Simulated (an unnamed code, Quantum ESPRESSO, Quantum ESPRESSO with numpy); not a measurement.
# CdSe: band edges in two programs, part 2 of 3

Aim: do two plane-wave programs agree on the gap, masses and deformation potentials of CdSe?

Quantum ESPRESSO 7.5 and the unnamed code; DFT LDA, scalar-relativistic, plane waves, GBRV ultrasoft pseudopotentials (the session's first sound run).

So far, gap on the ground-state mesh (eV): step 2 (ground state, Quantum ESPRESSO) 0.365.

**3. Bands over the whole zone, Quantum ESPRESSO**

A mesh of 20×20×20 points at fixed density shows where the extrema lie and feeds the interpolation.

The input, nscf.in:

```
&CONTROL
  verbosity = 'high'
  calculation = 'nscf'
  prefix      = 'x'
  outdir      = './tmp'
  pseudo_dir  = './pseudo'
/
&SYSTEM
  nbnd = 17
  ibrav       = 0
  nat         = 2
  ntyp        = 2
  ecutwfc     = 40.0
  ecutrho     = 240.0
  occupations = 'smearing'
  smearing    = 'gaussian'
  degauss     = 0.002
/
&ELECTRONS
  diago_full_acc = .true.
  diago_thr_init = 1.0d-9
  conv_thr         = 1.0d-12
  mixing_beta      = 0.7
  electron_maxstep = 100
/
ATOMIC_SPECIES
 Cd    112.4140  Cd.upf
 Se     78.9710  Se.upf
CELL_PARAMETERS angstrom
     0.000000000    3.007511480    3.007511480
     3.007511480    0.000000000    3.007511480
     3.007511480    3.007511480    0.000000000
ATOMIC_POSITIONS crystal
 Cd     0.000000000   0.000000000   0.000000000
 Se     0.750000000   0.750000000   0.750000000
K_POINTS automatic
 20 20 20 0 0 0
```

Launch:

```
> OMP_NUM_THREADS=1 mpirun -n 4 pw.x -nk 4 -in nscf.in > nscf.out
```

The log of the run:

```text
[banner, memory and clock lines left out]
Program PWSCF v.7.5

     Atomic positions and unit cell read from directory:
     ./tmp/x.save/

     Message from routine setup:
     using ibrav=0 with symmetry is DISCOURAGED, use correct ibrav instead

     G-vector sticks info

     bravais-lattice index     =            0
     lattice parameter (alat)  =       8.0375  a.u.
     unit-cell volume          =     367.1542 (a.u.)^3
     number of atoms/cell      =            2
     number of atomic types    =            2
     number of electrons       =        18.00
     number of Kohn-Sham states=           17
     kinetic-energy cutoff     =      40.0000  Ry
     charge density cutoff     =     240.0000  Ry
     Exchange-correlation= SLA  PZ   NOGX NOGC
                           (   1   1   0   0   0   0   0)

     celldm(1)=   8.037503  celldm(2)=   0.000000  celldm(3)=   0.000000
     celldm(4)=   0.000000  celldm(5)=   0.000000  celldm(6)=   0.000000

     crystal axes: (cart. coord. in units of alat)
               a(1) = (   0.000000   0.707107   0.707107 )
               a(2) = (   0.707107   0.000000   0.707107 )
               a(3) = (   0.707107   0.707107   0.000000 )

     reciprocal axes: (cart. coord. in units 2 pi/alat)
               b(1) = ( -0.707107  0.707107  0.707107 )
               b(2) = (  0.707107 -0.707107  0.707107 )
               b(3) = (  0.707107  0.707107 -0.707107 )

     PseudoPot. # 1 for Cd read from file:
     ./pseudo/Cd.upf
     Pseudo is Ultrasoft + core correction, Zval = 12.0
     Using radial grid of  889 points,  6 beta functions with:
                l(1) =   0
                l(2) =   0
                l(3) =   1
                l(4) =   1
                l(5) =   2
                l(6) =   2
     Q(r) pseudized with  6 coefficients,  rinner =    1.000   1.000   1.000
                                                       1.000   1.000

     PseudoPot. # 2 for Se read from file:
     ./pseudo/Se.upf
     Pseudo is Ultrasoft + core correction, Zval =  6.0
     Using radial grid of  877 points,  6 beta functions with:
                l(1) =   0
                l(2) =   0
                l(3) =   1
                l(4) =   1
                l(5) =   2
                l(6) =   2
     Q(r) pseudized with  8 coefficients,  rinner =    1.300   1.300   1.300
                                                       1.300   1.300

     atomic species   valence    mass     pseudopotential
     Cd               12.00   112.41400     Cd( 1.00)
     Se                6.00    78.97100     Se( 1.00)

     24 Sym. Ops. (no inversion) found

   Cartesian axes

     site n.     atom                  positions (alat units)
         1        Cd     tau(   1) = (   0.0000000   0.0000000   0.0000000  )
         2        Se     tau(   2) = (   1.0606602   1.0606602   1.0606602  )

   Crystallographic axes

     site n.     atom                  positions (cryst. coord.)
         1        Cd     tau(   1) = (  0.0000000  0.0000000  0.0000000  )
         2        Se     tau(   2) = (  0.7500000  0.7500000  0.7500000  )

     number of k points=   256  Gaussian smearing, width (Ry)=  0.0020
                       cart. coord. in units 2pi/alat
        k(    1) = (   0.0000000   0.0000000   0.0000000), wk =   0.0002500
        k(    2) = (   0.0353553   0.0353553  -0.0353553), wk =   0.0020000
        k(    3) = (   0.0707107   0.0707107  -0.0707107), wk =   0.0020000
        k(    4) = (   0.1060660   0.1060660  -0.1060660), wk =   0.0020000
        k(    5) = (   0.1414214   0.1414214  -0.1414214), wk =   0.0020000
        k(    6) = (   0.1767767   0.1767767  -0.1767767), wk =   0.0020000
        [...]

                       cryst. coord.
        k(    1) = (   0.0000000   0.0000000   0.0000000), wk =   0.0002500
        k(    2) = (  -0.0000000  -0.0000000   0.0500000), wk =   0.0020000
        k(    3) = (  -0.0000000  -0.0000000   0.1000000), wk =   0.0020000
        k(    4) = (   0.0000000   0.0000000   0.1500000), wk =   0.0020000
        k(    5) = (  -0.0000000  -0.0000000   0.2000000), wk =   0.0020000
        k(    6) = (   0.0000000   0.0000000   0.2500000), wk =   0.0020000
        [...]

     Dense  grid:    23049 G-vectors     FFT dimensions: (  40,  40,  40)

     Smooth grid:    12507 G-vectors     FFT dimensions: (  36,  36,  36)

     Check: negative core charge=   -0.000001

     The potential is recalculated from file :
     ./tmp/x.save/charge-density

     negative rho (up, down):  2.192E-02 0.000E+00
     Starting wfcs are   13 randomized atomic wfcs +    4 random wfcs

     Band Structure Calculation
     Davidson diagonalization with overlap

     Computing kpt #:     1  of    64 on this pool

     Computing kpt #:     2  of    64 on this pool

     Computing kpt #:     3  of    64 on this pool

     Computing kpt #:     4  of    64 on this pool

     Computing kpt #:     5  of    64 on this pool

     Computing kpt #:     6  of    64 on this pool

     Computing kpt #:     7  of    64 on this pool

     Computing kpt #:     8  of    64 on this pool

     Computing kpt #:     9  of    64 on this pool

     Computing kpt #:    10  of    64 on this pool

     Computing kpt #:    11  of    64 on this pool

     Computing kpt #:    12  of    64 on this pool

     Computing kpt #:    13  of    64 on this pool

     Computing kpt #:    14  of    64 on this pool

     Computing kpt #:    15  of    64 on this pool

     Computing kpt #:    16  of    64 on this pool

[...]
Computing kpt #:    57  of    64 on this pool

     Computing kpt #:    58  of    64 on this pool

     Computing kpt #:    59  of    64 on this pool

     Computing kpt #:    60  of    64 on this pool

     Computing kpt #:    61  of    64 on this pool

     Computing kpt #:    62  of    64 on this pool

     Computing kpt #:    63  of    64 on this pool

     Computing kpt #:    64  of    64 on this pool

     ethr =  1.00E-09,  avg # of iterations = 48.5

     End of band structure calculation

          k = 0.0000 0.0000 0.0000 (  1471 PWs)   bands (ev):

    -7.4741  -2.6135  -2.6135  -2.6135  -2.1940  -2.1940   5.4274   5.4274
     5.4274   5.7921  11.1985  11.1985  11.1985  15.0074  16.6798  16.6798
    17.3518

          k = 0.0354 0.0354-0.0354 (  1540 PWs)   bands (ev):

    -7.4642  -2.6105  -2.6105  -2.6066  -2.1946  -2.1946   4.9971   5.4034
     5.4034   6.1846  11.1420  11.2369  11.2369  15.1756  16.3636  16.3636
    17.1835

          k = 0.0707 0.0707-0.0707 (  1543 PWs)   bands (ev):

    -7.4352  -2.6012  -2.6012  -2.5841  -2.1953  -2.1953   4.4027   5.3353
     5.3353   6.6611  11.0267  11.3431  11.3431  15.5712  15.9447  15.9447
    16.9116

          k = 0.1061 0.1061-0.1061 (  1546 PWs)   bands (ev):

    -7.3899  -2.5871  -2.5871  -2.5441  -2.1958  -2.1958   3.7871   5.2334
     5.2334   7.0651  10.9573  11.4903  11.4903  15.6309  15.6309  15.7737
    17.0472

     [... levels at further points cut ...]
          k =-0.7071 0.3536 0.0000 (  1564 PWs)   bands (ev):

    -6.9251  -2.4132  -2.3980  -2.2336  -2.1928  -1.6675   1.1579   2.9856
     3.0088  10.4433  10.4887  11.7450  12.8450  15.9522  18.0109  18.5432
    18.7249

     the Fermi energy is     5.6181 ev
     (compare with:     5.5542 eV, computed in scf)

     XML data file, pseudopotentials, collected wavefunctions
```

Numbers from this step:

```yaml
gap_on_the_band_mesh: 0.3646 eV
```

**4. Effective masses, Quantum ESPRESSO**

Central differences along 13 directions give the curvature at each extremum. Two step lengths are used, which the caption names.

bands.in, as its differences from nscf.in of step 3:

```diff
@@ -2,3 +2,3 @@
   verbosity = 'high'
-  calculation = 'nscf'
+  calculation = 'bands'
   prefix      = 'x'
@@ -35,3 +35,12 @@
  Se     0.750000000   0.750000000   0.750000000
-K_POINTS automatic
- 20 20 20 0 0 0
+K_POINTS crystal
+ 106
+   0.000000000  0.000000000  0.000000000 1
+   0.000000000  0.003829283  0.003829283 1
+   0.003829283  0.000000000  0.003829283 1
+   0.003829283  0.003829283  0.000000000 1
+   0.002707712  0.002707712  0.005415423 1
+  -0.002707712  0.002707712  0.000000000 1
+   0.002707712  0.005415423  0.002707712 1
+  -0.002707712  0.000000000  0.002707712 1
+      [... 98 more points cut here ...]
```

Launch:

```
> OMP_NUM_THREADS=1 mpirun -n 4 pw.x -nk 4 -in bands.in > bands.out
```

The log of the run:

```text
[banner, memory and clock lines left out]
Program PWSCF v.7.5

     Atomic positions and unit cell read from directory:
     ./tmp/x.save/

     Message from routine setup:
     using ibrav=0 with symmetry is DISCOURAGED, use correct ibrav instead

     G-vector sticks info

     bravais-lattice index     =            0
     lattice parameter (alat)  =       8.0375  a.u.
     unit-cell volume          =     367.1542 (a.u.)^3
     number of atoms/cell      =            2
     number of atomic types    =            2
     number of electrons       =        18.00
     number of Kohn-Sham states=           17
     kinetic-energy cutoff     =      40.0000  Ry
     charge density cutoff     =     240.0000  Ry
     Exchange-correlation= SLA  PZ   NOGX NOGC
                           (   1   1   0   0   0   0   0)

     celldm(1)=   8.037503  celldm(2)=   0.000000  celldm(3)=   0.000000
     celldm(4)=   0.000000  celldm(5)=   0.000000  celldm(6)=   0.000000

     crystal axes: (cart. coord. in units of alat)
               a(1) = (   0.000000   0.707107   0.707107 )
               a(2) = (   0.707107   0.000000   0.707107 )
               a(3) = (   0.707107   0.707107   0.000000 )

     reciprocal axes: (cart. coord. in units 2 pi/alat)
               b(1) = ( -0.707107  0.707107  0.707107 )
               b(2) = (  0.707107 -0.707107  0.707107 )
               b(3) = (  0.707107  0.707107 -0.707107 )

     PseudoPot. # 1 for Cd read from file:
     ./pseudo/Cd.upf
     Pseudo is Ultrasoft + core correction, Zval = 12.0
     Using radial grid of  889 points,  6 beta functions with:
                l(1) =   0
                l(2) =   0
                l(3) =   1
                l(4) =   1
                l(5) =   2
                l(6) =   2
     Q(r) pseudized with  6 coefficients,  rinner =    1.000   1.000   1.000
                                                       1.000   1.000

     PseudoPot. # 2 for Se read from file:
     ./pseudo/Se.upf
     Pseudo is Ultrasoft + core correction, Zval =  6.0
     Using radial grid of  877 points,  6 beta functions with:
                l(1) =   0
                l(2) =   0
                l(3) =   1
                l(4) =   1
                l(5) =   2
                l(6) =   2
     Q(r) pseudized with  8 coefficients,  rinner =    1.300   1.300   1.300
                                                       1.300   1.300

     atomic species   valence    mass     pseudopotential
     Cd               12.00   112.41400     Cd( 1.00)
     Se                6.00    78.97100     Se( 1.00)

     24 Sym. Ops. (no inversion) found

   Cartesian axes

     site n.     atom                  positions (alat units)
         1        Cd     tau(   1) = (   0.0000000   0.0000000   0.0000000  )
         2        Se     tau(   2) = (   1.0606602   1.0606602   1.0606602  )

   Crystallographic axes

     site n.     atom                  positions (cryst. coord.)
         1        Cd     tau(   1) = (  0.0000000  0.0000000  0.0000000  )
         2        Se     tau(   2) = (  0.7500000  0.7500000  0.7500000  )

     number of k points=   106  Gaussian smearing, width (Ry)=  0.0020
                       cart. coord. in units 2pi/alat
        k(    1) = (   0.0000000   0.0000000   0.0000000), wk =   0.0188679
        k(    2) = (   0.0054154  -0.0000000   0.0000000), wk =   0.0188679
        k(    3) = (  -0.0000000   0.0054154   0.0000000), wk =   0.0188679
        k(    4) = (   0.0000000  -0.0000000   0.0054154), wk =   0.0188679
        k(    5) = (   0.0038293   0.0038293   0.0000000), wk =   0.0188679
        k(    6) = (   0.0038293  -0.0038293   0.0000000), wk =   0.0188679
        [...]

                       cryst. coord.
        k(    1) = (   0.0000000   0.0000000   0.0000000), wk =   0.0188679
        k(    2) = (  -0.0000000   0.0038293   0.0038293), wk =   0.0188679
        k(    3) = (   0.0038293  -0.0000000   0.0038293), wk =   0.0188679
        k(    4) = (   0.0038293   0.0038293  -0.0000000), wk =   0.0188679
        k(    5) = (   0.0027077   0.0027077   0.0054154), wk =   0.0188679
        k(    6) = (  -0.0027077   0.0027077   0.0000000), wk =   0.0188679
        [...]

     Dense  grid:    23049 G-vectors     FFT dimensions: (  40,  40,  40)

     Smooth grid:    12507 G-vectors     FFT dimensions: (  36,  36,  36)

     Check: negative core charge=   -0.000001

     The potential is recalculated from file :
     ./tmp/x.save/charge-density

     negative rho (up, down):  2.192E-02 0.000E+00
     Starting wfcs are   13 randomized atomic wfcs +    4 random wfcs

     Band Structure Calculation
     Davidson diagonalization with overlap

     Computing kpt #:     1  of    27 on this pool

     Computing kpt #:     2  of    27 on this pool

     Computing kpt #:     3  of    27 on this pool

     Computing kpt #:     4  of    27 on this pool

     Computing kpt #:     5  of    27 on this pool

     Computing kpt #:     6  of    27 on this pool

     Computing kpt #:     7  of    27 on this pool

     Computing kpt #:     8  of    27 on this pool

     Computing kpt #:     9  of    27 on this pool

     Computing kpt #:    10  of    27 on this pool

     Computing kpt #:    11  of    27 on this pool

     Computing kpt #:    12  of    27 on this pool

     Computing kpt #:    13  of    27 on this pool

     Computing kpt #:    14  of    27 on this pool

     Computing kpt #:    15  of    27 on this pool

     Computing kpt #:    16  of    27 on this pool

[...]
Computing kpt #:    20  of    27 on this pool

     Computing kpt #:    21  of    27 on this pool

     Computing kpt #:    22  of    27 on this pool

     Computing kpt #:    23  of    27 on this pool

     Computing kpt #:    24  of    27 on this pool

     Computing kpt #:    25  of    27 on this pool

     Computing kpt #:    26  of    27 on this pool

     Computing kpt #:    27  of    27 on this pool

     ethr =  1.00E-09,  avg # of iterations = 66.9

     End of band structure calculation

          k = 0.0000 0.0000 0.0000 (  1471 PWs)   bands (ev):

    -7.4741  -2.6135  -2.6135  -2.6135  -2.1940  -2.1940   5.4274   5.4274
     5.4274   5.7921  11.1985  11.1985  11.1985  15.0074  16.6798  16.6798
    17.3518

          k = 0.0054-0.0000 0.0000 (  1499 PWs)   bands (ev):

    -7.4740  -2.6136  -2.6136  -2.6135  -2.1942  -2.1940   5.4209   5.4270
     5.4270   5.7987  11.1975  11.1990  11.1990  15.0088  16.6717  16.6799
    17.3523

          k =-0.0000 0.0054 0.0000 (  1499 PWs)   bands (ev):

    -7.4740  -2.6136  -2.6136  -2.6135  -2.1942  -2.1940   5.4209   5.4270
     5.4270   5.7987  11.1975  11.1990  11.1990  15.0088  16.6717  16.6799
    17.3523

          k = 0.0000-0.0000 0.0054 (  1499 PWs)   bands (ev):

    -7.4740  -2.6136  -2.6136  -2.6135  -2.1942  -2.1940   5.4209   5.4270
     5.4270   5.7987  11.1975  11.1990  11.1990  15.0088  16.6717  16.6799
    17.3523

     [... levels at further points cut ...]
          k = 0.0117-0.0117-0.0117 (  1522 PWs)   bands (ev):

    -7.4730  -2.6133  -2.6133  -2.6129  -2.1943  -2.1943   5.3457   5.4247
     5.4247   5.8696  11.1917  11.2028  11.2028  15.0268  16.6280  16.6280
    17.3305

     XML data file, pseudopotentials, collected wavefunctions
```

Numbers from this step:

```
gap                             : 0.3646 eV
least direct gap at the extrema : 0.3646 eV
```

Principal masses from central differences at 0.008 and 0.03 1/Å; none where several bands meet, where no mass tensor could be fitted or where the gap at the point is too small for a parabola; 0.04 and 0.08 1/Å away from Γ, extrapolated to zero step, since the plane-wave count jumps with k. Band extrema:

```csv
band,point,k1,k2,k3,valleys in the zone,degeneracy,E - E_VBM (eV),direct gap there (eV),m1 (m_e),m2 (m_e),m3 (m_e),DOS mass of one valley (m_e),conductivity mass (m_e),non-parabolicity (1/eV)
conduction,Γ,0,0,0,1,1,0.3646,0.3646,0.0367,0.0367,0.0367,0.0367,0.0367,2.5
valence,Γ,0,0,0,1,3,0,0.3646,-,-,-,-,-,-
```

Cartesian directions of the cell. Directional masses, by row:

```csv
band,point,branch from the edge,offset from the edge (eV),m along 100 (m_e),m along 010 (m_e),m along 001 (m_e),m along 110 (m_e),m along 101 (m_e),m along 011 (m_e),m along 111 (m_e)
conduction,Γ,1,0,0.0367,0.0367,0.0367,0.0368,0.0368,0.0368,0.0368
valence,Γ,1,0,0.58,0.58,0.58,2.72,2.72,2.72,1.26
valence,Γ,2,0,0.58,0.58,0.58,0.582,0.582,0.582,1.26
valence,Γ,3,0,0.0372,0.0372,0.0372,0.0355,0.0355,0.0355,0.035
```

The refined gap is 0.365 eV, within a few meV of the value on the ground-state mesh. The valence top is threefold here, which spin–orbit coupling would split.

**5. Transport from the interpolated bands, Quantum ESPRESSO**

The bands are interpolated by star functions and summed on a fine mesh. With rigid bands and one relaxation time τ, the Seebeck coefficient is free of τ and the conductivities scale with it.

This step: DFT LDA, scalar-relativistic, plane waves, GBRV ultrasoft pseudopotentials (Quantum ESPRESSO with numpy post-processing).

This step gave:

| Property | Result |
| --- | --- |
| hole density-of-states mass at 300 K | 1.79 m_e, all valleys |
| electron density-of-states mass at 300 K | 0.0543 m_e, all valleys; rough where light |
| gap used | 0.3646 eV |

Mean of the diagonal. The Seebeck coefficient by n-type doping:

```csv
n-type doping (cm^-3),300 K (μV/K),600 K (μV/K),900 K (μV/K)
1.0e17,-,-214,-127
1.0e18,-,-203,-141
3.0e18,-,-,-148
1.0e19,-,-81.3,-116
3.0e19,-24.6,-49.6,-75.8
1.0e20,-17.5,-34.7,-52
3.0e20,-12.5,-24.9,-
1.0e21,-,-,-
```

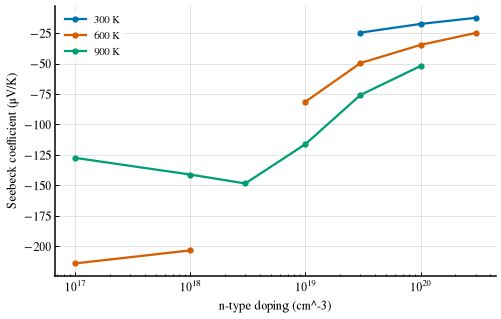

Seebeck coefficient against n-type doping.

Mean of the diagonal. Seebeck coefficient against p-type doping:

```csv
p-type doping (cm^-3),300 K (μV/K),600 K (μV/K),900 K (μV/K)
1.0e17,752,-189,-123
1.0e18,581,92.5,-99.3
3.0e18,486,421,-20.6
1.0e19,383,451,246
3.0e19,290,371,377
1.0e20,192,271,318
3.0e20,112,183,232
1.0e21,54.7,103,143
```

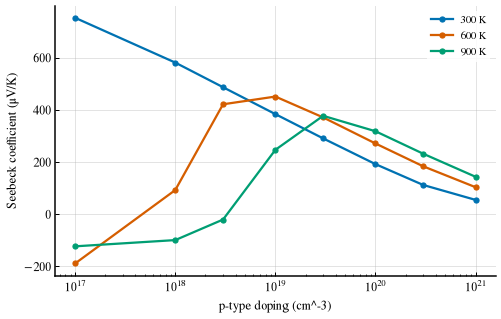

Seebeck coefficient, plotted against p-type doping.

The hot, lightly doped rows show conduction by both carriers. Its onset is set by the gap, which a semilocal level does not get right.

Settings: bands on 20×20×20 points, 1607 star functions (5 a point), sums on 120×120×120; no shift of the gap.

(Continued in part 3 of 3.)

[Launcher and loader lines and one remark on files are left out of these logs.]

[Logs are printed without paths, hosts, clocks, repeated set-up lines and the standing remarks that a program may print on its own settings, such as how far it seeks lower states.]

[Hosts, paths, dates, database ids (printed as entryN), source tags and the programs' standing remarks are cut or masked in the printed files.]
